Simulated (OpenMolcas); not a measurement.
**Multiconfigurational calculation, with input and output: Pr³⁺**

Pr³⁺, among 8 point charges of −0.5 e at 2.22 Å, hexagonal bipyramid (D6h), axial distortion 1.17, whose field is part of the energies. Computed at this level: state-averaged CASSCF, active space 2 electrons in the shell 4f, basis ANO-RCC-VDZP, DKH2 scalar Hamiltonian, spin-orbit coupling by RASSI with atomic mean-field integrals (OpenMolcas).

Key numbers:

```tsv
quantity	value
outcome	converged
energy of the lowest spin-free term	−9231.24547 hartree
energy of the lowest spin-orbit level	−9231.25754 hartree
largest spread among components of a term	0.0 cm⁻¹
hardware	1 thread of Arm Neoverse V1, 24 GiB of memory available, shared host
wall time	8.9 s
```

Notes:

Without dynamic correlation the splittings between terms come out too large, often by 20 to 50 %. Caveats: point charges have no covalency.

Input:
```
&GATEWAY
Coord
1

Pr 0.0 0.0 0.0
Basis=ANO-RCC-VDZP
Group=XYZ
NoMove
AngMom=0.0 0.0 0.0
AMFI
XField
4 Angstrom 0
2.220000 0.000000 0.000000 -0.500000
1.110000 1.922576 0.000000 -0.500000
1.110000 -1.922576 0.000000 -0.500000
0.000000 0.000000 2.597400 -0.500000
&SEWARD
&RASSCF
FileOrb=start.orb
Symmetry=1
Spin=3
nActEl=2 0 0
Inactive=15 12
Ras2=0 7
CIRoot=21 21 1
SDav=21
CIMx=300
Iter=120 100
PrWF=0.3
OrbListing=Nothing
MaxOrb=0
>>> COPY $Project.JobIph JOB001
&RASSCF
FileOrb=start.orb
Symmetry=1
Spin=1
nActEl=2 0 0
Inactive=15 12
Ras2=0 7
CIRoot=28 28 1
SDav=28
CIMx=300
Iter=120 100
PrWF=0.3
OrbListing=Nothing
MaxOrb=0
CIOnly
>>> COPY $Project.JobIph JOB002
&RASSI
NrOfJobIphs=2 21 27
1 2 3 4 5 6 7 8 9 10 11 12 13 14 15 16 17 18 19 20 21
1 2 3 4 5 6 7 8 9 10 11 12 13 14 15 16 17 18 19 20 21 22 23 24 25 26 27
IphNames
JOB001
JOB002
EJob
SpinOrbit
DIPRint=1.0
SOCoupling=1000.0
Subsets=2
Property=9
'ANGMOM' 1 'ANGMOM' 2 'ANGMOM' 3 'MLTPL  1' 1 'MLTPL  1' 2 'MLTPL  1' 3
'AMFI' 1 'AMFI' 2 'AMFI' 3
SOProperty=3
'ANGMOM' 1 'ANGMOM' 2 'ANGMOM' 3
```

The file start.orb holds starting orbitals from an earlier step. A driver script formed the levels outside the program, from RASSI's spin-orbit matrix and the active-space energies, averaged over the components of each term or state.

Run as:
```bash
OMP_NUM_THREADS=1 MOLCAS_MEM=2252 MOLCAS_PROJECT=a pymolcas a.inp > a.log  # once for each step of the input, in one work folder
```

Output (extracts):
```
--- SEWARD ---
Basis set label: PR.ANO-RCC...7S6P4D2F1G.

      Electronic valence basis set:
      ------------------
      Associated Effective Charge  59.000000 au
      Associated Actual Charge     59.000000 au
      Nuclear Model: Point charge

      Shell  nPrim  nBasis  Cartesian Spherical Contaminant
         s      25       7        X
         p      22       6        X
         d      15       4                 X
         f      11       2                 X
         g       4       1                 X
                  Relativistic Douglas-Kroll-Hess integrals:
                    - DKH order of Hamiltonian: 2
                    - DKH order of Properties : 0
                  Atomic mean-field integrals
--- RASSCF ---
Wave function specifications:
      -----------------------------

      Number of closed shell electrons          54
      Number of electrons in active shells       2
      Max number of holes in RAS1 space          0
      Max nr of electrons in RAS3 space          0
      Number of inactive orbitals               27
      Number of active orbitals                  7
      Number of secondary orbitals              34
      Spin quantum number                      1.0
      State symmetry                             1
Orbital specifications:
      -----------------------

      Symmetry species                           1   2
                                                ag  au
      Frozen orbitals                            0   0
      Inactive orbitals                         15  12
      Active orbitals                            0   7
      RAS1 orbitals                              0   0
      RAS2 orbitals                              0   7
      RAS3 orbitals                              0   0
      Secondary orbitals                        21  13
      Deleted orbitals                           0   0
      Number of basis functions                 36  32
      Number of CSFs                            21
      Number of root(s) required                21
      Iter CI   SX   CI       RASSCF       Energy    max ROT     max BLB   max BLB  Level Ln srch  Step   QN
          iter iter root      energy       change     param      element    value   shift minimum  type update
 Nr of preliminary CI iterations:   1
      Total energies have been shifted. Add                -9000.00 au
        1   1    7    0  -231.15893905    0.00E+00  -8.10E-02   11  24 2 -1.86E-01*  0.33   0.00    SX    NO
        2   1    6    0  -231.21130616   -5.24E-02*  2.93E-02   11  24 1  5.44E-02*  0.53   0.00    SX    NO
        3   1    6    0  -231.21574208   -4.44E-03* -4.76E-03   11  21 2  1.41E-02*  0.48   0.00    SX    NO
        4   1    6    0  -231.21609300   -3.51E-04*  2.27E-03   14  27 1  3.54E-03*  0.49   0.00    SX    NO
        5   1    5    0  -231.21612743   -3.44E-05* -5.58E-04   11  21 2  1.76E-03*  0.49   1.00    QN   YES
        6   1    4    0  -231.21613167   -4.24E-06*  1.63E-04   11  21 2  3.84E-04*  0.49   1.29    QN   YES
        7   1    4    0  -231.21613194   -2.70E-07* -3.50E-05   11  15 2 -8.85E-05   0.49   1.06    QN   YES
        8   1    4    0  -231.21613195   -1.11E-08* -2.61E-05   11  15 2 -3.83E-05   0.49   1.71    QN   YES
        9   1    3    0  -231.21613196   -3.13E-09  -1.77E-06   12  16 2  4.53E-06   0.49   1.04    QN   YES
      Convergence after  9 iterations
       10   1    3    0  -231.21613196   -2.55E-11  -1.77E-06   12  16 2  2.11E-06   0.49   1.04    QN   YES
      Natural orbitals and occupation numbers for root  1
      sym 2:   0.351552   0.632858   0.632858   0.015591   0.015591   0.000000   0.351552
      Natural orbitals and occupation numbers for root  2
      sym 2:   0.022554   0.360182   0.617264   0.022554  -0.000000   0.617264   0.360182
      Natural orbitals and occupation numbers for root  3
      sym 2:  -0.000000   0.016738   0.374218   0.609044   0.609044   0.016738   0.374218
::    RASSCF root number  1 Total energy:  -9231.24547423
::    RASSCF root number  2 Total energy:  -9231.24523114
::    RASSCF root number  3 Total energy:  -9231.24523114
::    RASSCF root number  4 Total energy:  -9231.24449799
::    RASSCF root number  5 Total energy:  -9231.24449799
::    RASSCF root number  6 Total energy:  -9231.24345196
::    RASSCF root number  7 Total energy:  -9231.24308398
::    RASSCF root number  8 Total energy:  -9231.24186537
::    RASSCF root number  9 Total energy:  -9231.24186537
::    RASSCF root number 10 Total energy:  -9231.24134575
::    RASSCF root number 11 Total energy:  -9231.24134575
::    RASSCF root number 12 Total energy:  -9231.21686781
::    RASSCF root number 13 Total energy:  -9231.21661619
::    RASSCF root number 14 Total energy:  -9231.21604921
::    RASSCF root number 15 Total energy:  -9231.21583207
::    RASSCF root number 16 Total energy:  -9231.21583207
::    RASSCF root number 17 Total energy:  -9231.21562787
::    RASSCF root number 18 Total energy:  -9231.21562787
::    RASSCF root number 19 Total energy:  -9231.11781784
::    RASSCF root number 20 Total energy:  -9231.11781784
::    RASSCF root number 21 Total energy:  -9231.11279169
--- RASSCF ---
Wave function specifications:
      -----------------------------

      Number of closed shell electrons          54
      Number of electrons in active shells       2
      Max number of holes in RAS1 space          0
      Max nr of electrons in RAS3 space          0
      Number of inactive orbitals               27
      Number of active orbitals                  7
      Number of secondary orbitals              34
      Spin quantum number                      0.0
      State symmetry                             1
Orbital specifications:
      -----------------------

      Symmetry species                           1   2
                                                ag  au
      Frozen orbitals                            0   0
      Inactive orbitals                         15  12
      Active orbitals                            0   7
      RAS1 orbitals                              0   0
      RAS2 orbitals                              0   7
      RAS3 orbitals                              0   0
      Secondary orbitals                        21  13
      Deleted orbitals                           0   0
      Number of basis functions                 36  32
      Number of CSFs                            28
      Number of root(s) required                28
      Iter CI   SX   CI       RASSCF       Energy    max ROT     max BLB   max BLB  Level Ln srch  Step   QN
          iter iter root      energy       change     param      element    value   shift minimum  type update
 Nr of preliminary CI iterations:   1
        1   1    0    0 -9231.15205871    0.00E+00   0.00E+00   15  28 2 -4.73E-03*  0.00   0.00    SX    NO
      Natural orbitals and occupation numbers for root  1
      sym 2:   0.099064   0.635499   0.014580   0.635499   0.014580   0.504689   0.096089
      Natural orbitals and occupation numbers for root  2
      sym 2:   0.396527   0.534318   0.000000   0.534318   0.069156   0.069156   0.396527
      Natural orbitals and occupation numbers for root  3
      sym 2:   0.070008   0.393696   0.536296   0.070008   0.393696   0.536296  -0.000000
::    RASSCF root number  1 Total energy:  -9231.21360991
::    RASSCF root number  2 Total energy:  -9231.21321099
::    RASSCF root number  3 Total energy:  -9231.21321099
::    RASSCF root number  4 Total energy:  -9231.21241288
::    RASSCF root number  5 Total energy:  -9231.21241288
::    RASSCF root number  6 Total energy:  -9231.21200022
::    RASSCF root number  7 Total energy:  -9231.21170351
::    RASSCF root number  8 Total energy:  -9231.21170351
::    RASSCF root number  9 Total energy:  -9231.21147743
::    RASSCF root number 10 Total energy:  -9231.14838122
::    RASSCF root number 11 Total energy:  -9231.14838122
::    RASSCF root number 12 Total energy:  -9231.14716280
::    RASSCF root number 13 Total energy:  -9231.14716280
::    RASSCF root number 14 Total energy:  -9231.14530527
::    RASSCF root number 15 Total energy:  -9231.12975208
::    RASSCF root number 16 Total energy:  -9231.12964362
::    RASSCF root number 17 Total energy:  -9231.12964362
::    RASSCF root number 18 Total energy:  -9231.12927589
::    RASSCF root number 19 Total energy:  -9231.12927589
::    RASSCF root number 20 Total energy:  -9231.12858937
::    RASSCF root number 21 Total energy:  -9231.12843979
::    RASSCF root number 22 Total energy:  -9231.12711251
::    RASSCF root number 23 Total energy:  -9231.12711251
::    RASSCF root number 24 Total energy:  -9231.12473924
::    RASSCF root number 25 Total energy:  -9231.12473924
::    RASSCF root number 26 Total energy:  -9231.12073165
::    RASSCF root number 27 Total energy:  -9231.12071751
::    RASSCF root number 28 Total energy:  -9230.95973517
--- RASSI ---
SPIN-FREE ENERGIES:
  (Shifted by EMIN (a.u.) =      -9231.2454742250)

 SF State       Relative EMIN(au)   Rel lowest level(eV)    D:o, cm**(-1)      L_eff

     1             0.0000000000        0.0000000000              0.0000         5.0
     2             0.0002430875        0.0066147476             53.3515         5.0
     3             0.0002430880        0.0066147608             53.3516         5.0
     4             0.0009762385        0.0265648038            214.2596         5.0
     5             0.0009762385        0.0265648038            214.2596         5.0
     6             0.0020222624        0.0550285630            443.8353         5.0
     7             0.0023902476        0.0650419509            524.5987         5.0
     8             0.0036088528        0.0982018874            792.0516         5.0
     9             0.0036088528        0.0982018874            792.0516         5.0
    10             0.0041284743        0.1123415082            906.0954         5.0
    11             0.0041284743        0.1123415082            906.0954         5.0
    12             0.0286064138        0.7784201745           6278.3821         3.0
    13             0.0288580342        0.7852671157           6333.6064         3.0
    14             0.0294250116        0.8006953557           6458.0436         3.0
    15             0.0296421590        0.8066042386           6505.7019         3.0
    16             0.0296421590        0.8066042386           6505.7019         3.0
    17             0.0298463594        0.8121608139           6550.5187         3.0
    18             0.0298463594        0.8121608139           6550.5187         3.0
    22             0.0318643105        0.8670720591           6993.4078         4.0
    23             0.0322632356        0.8779273647           7080.9617         4.0
    24             0.0322632356        0.8779273647           7080.9617         4.0
    25             0.0330613423        0.8996449547           7256.1259         4.0
    26             0.0330613430        0.8996449732           7256.1261         4.0
    27             0.0334740012        0.9108739766           7346.6941         4.0
    28             0.0337707186        0.9189480672           7411.8160         4.0
    29             0.0337707186        0.9189480672           7411.8160         4.0
    30             0.0339967954        0.9250999299           7461.4341         4.0
    31             0.0970930009        2.6420351486          21309.4506         2.0
    32             0.0970930019        2.6420351762          21309.4508         2.0
    33             0.0983114242        2.6751901376          21576.8636         2.0
    34             0.0983114248        2.6751901529          21576.8637         2.0
    35             0.1001689520        2.7257360423          21984.5438         2.0
    36             0.1157221411        3.1489598800          25398.0743         6.0
    37             0.1158306014        3.1519112344          25421.8785         6.0
    38             0.1158306023        3.1519112580          25421.8787         6.0
    39             0.1161983317        3.1619176842          25502.5860         6.0
    40             0.1161983324        3.1619177043          25502.5862         6.0
    41             0.1168848545        3.1805989230          25653.2604         6.0
    42             0.1170344314        3.1846691167          25686.0887         6.0
    43             0.1183617160        3.2207863705          25977.3940         6.0
Eigenvalues of complex Hamiltonian:
   -----------------------------------
  (Shifted by EMIN (a.u.) =      -9231.2454742250)

 SO State       Relative EMIN(au)   Rel lowest level(eV)    D:o, cm**(-1)     J-value

     1            -0.0120628811        0.0000000000              0.0000         4.0
     2            -0.0117271079        0.0091368545             73.6937         3.9
     3            -0.0117271075        0.0091368674             73.6938         3.9
     4            -0.0107377451        0.0360587881            290.8337         3.5
     5            -0.0107377449        0.0360587950            290.8338         3.5
     6            -0.0093912174        0.0726996734            586.3624         2.9
     7            -0.0091559920        0.0791004838            637.9884         2.9
     8            -0.0083050880        0.1022547611            824.7403         1.6
     9            -0.0083050880        0.1022547612            824.7403         1.6
    10            -0.0016102985        0.2844292623           2294.0767         5.0
    11            -0.0013863342        0.2905236427           2343.2312         4.9
    12            -0.0013863337        0.2905236555           2343.2313         4.9
    13            -0.0007202779        0.3086479592           2489.4137         4.6
    14            -0.0007202774        0.3086479705           2489.4138         4.6
    15             0.0001965241        0.3335954114           2690.6284         4.1
    16             0.0003761759        0.3384839847           2730.0575         4.1
    17             0.0013888318        0.3660397556           2952.3097         3.3
    18             0.0013888318        0.3660397562           2952.3097         3.3
    19             0.0021910303        0.3878686895           3128.3720         1.8
    20             0.0021910303        0.3878686899           3128.3720         1.8
    21             0.0091724075        0.5778416405           4660.6071         6.0
    22             0.0093445858        0.5825268518           4698.3959         5.9
    23             0.0093445863        0.5825268645           4698.3960         5.9
    24             0.0098594251        0.5965363421           4811.3901         5.7
    25             0.0098594253        0.5965363470           4811.3901         5.7
    26             0.0105777288        0.6160823824           4969.0395         5.3
    27             0.0108499716        0.6234904849           5028.7899         5.2
    28             0.0117889652        0.6490418038           5234.8752         4.6
    29             0.0117889652        0.6490418031           5234.8752         4.6
    30             0.0128114400        0.6768647616           5459.2825         3.7
    31             0.0128114400        0.6768647613           5459.2825         3.7
    32             0.0132515486        0.6888407262           5555.8751         2.0
    33             0.0132528495        0.6888761238           5556.1606         2.0
    34             0.0204762451        0.8854347321           7141.5127         1.0
    35             0.0204762450        0.8854347301           7141.5127         1.0
    36             0.0210548917        0.9011805082           7268.5110         2.0
    37             0.0211806126        0.9046015476           7296.1035         1.8
    38             0.0211806126        0.9046015493           7296.1035         1.8
    39             0.0268556147        1.0590262213           8541.6225         1.6
    40             0.0269263046        1.0609497921           8557.1372         4.0
    41             0.0270124094        1.0632928225           8576.0350         1.7
Weights of the five most important spin-orbit-free states for each spin-orbit state.

 SO State  Total energy (au)           Spin-free states, spin, and weights
 -------------------------------------------------------------------------------------------------------
    1        -0.012063       1 1.0  0.4459    2 1.0  0.2644    3 1.0  0.2644   22 0.0  0.0244   14 1.0  0.0004
    2        -0.011727       2 1.0  0.4353    1 1.0  0.1983    4 1.0  0.1702    5 1.0  0.1702   23 0.0  0.0243
    3        -0.011727       3 1.0  0.4353    1 1.0  0.1983    5 1.0  0.1702    4 1.0  0.1702   24 0.0  0.0243
    4        -0.010738       4 1.0  0.4009    6 1.0  0.2254    7 1.0  0.2083    3 1.0  0.0699    2 1.0  0.0699
    5        -0.010738       5 1.0  0.4009    6 1.0  0.2254    7 1.0  0.2083    3 1.0  0.0699    2 1.0  0.0699
    6        -0.009391       6 1.0  0.3317    8 1.0  0.2640    9 1.0  0.2640    5 1.0  0.0572    4 1.0  0.0572
    7        -0.009156       7 1.0  0.3211    9 1.0  0.2992    8 1.0  0.2992    5 1.0  0.0269    4 1.0  0.0269
    8        -0.008305      11 1.0  0.3861   10 1.0  0.3861    9 1.0  0.1738   29 0.0  0.0244    7 1.0  0.0172
    9        -0.008305      10 1.0  0.3861   11 1.0  0.3861    8 1.0  0.1738   28 0.0  0.0244    7 1.0  0.0172
   10        -0.001610       2 1.0  0.4999    3 1.0  0.4999   11 1.0  0.0001   10 1.0  0.0001   16 1.0  0.0000
   11        -0.001386       1 1.0  0.4992    4 1.0  0.2402    5 1.0  0.2402    3 1.0  0.0193    8 1.0  0.0005
   12        -0.001386       1 1.0  0.4992    5 1.0  0.2402    4 1.0  0.2402    2 1.0  0.0193    8 1.0  0.0005
```

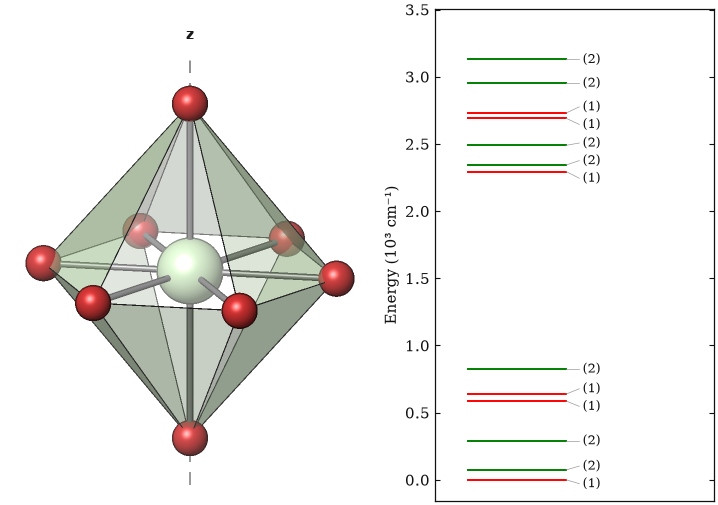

Figure 1. Pr³⁺ (4f²) among 8 point charges of −0.5 e at 2.22 Å, arranged as: hexagonal bipyramid (D6h), axial distortion 1.17, with its levels. Labels give the representation in O, Td, D4 or D3 as the site allows (double group for half-integer spin) where it could be assigned and, in brackets, the degeneracy; spin-free states, where drawn, share the zero of the spin-orbit levels. The ground level is non-degenerate, 98 % from states of spin multiplicity 3 (of the 28 states of multiplicity 1, 27 enter the spin-orbit step), effective J = 4.00, with |mJ| = 0 the largest share (100 %). The next level lies at 74 cm⁻¹. The lowest J multiplet spreads over 825 cm⁻¹.
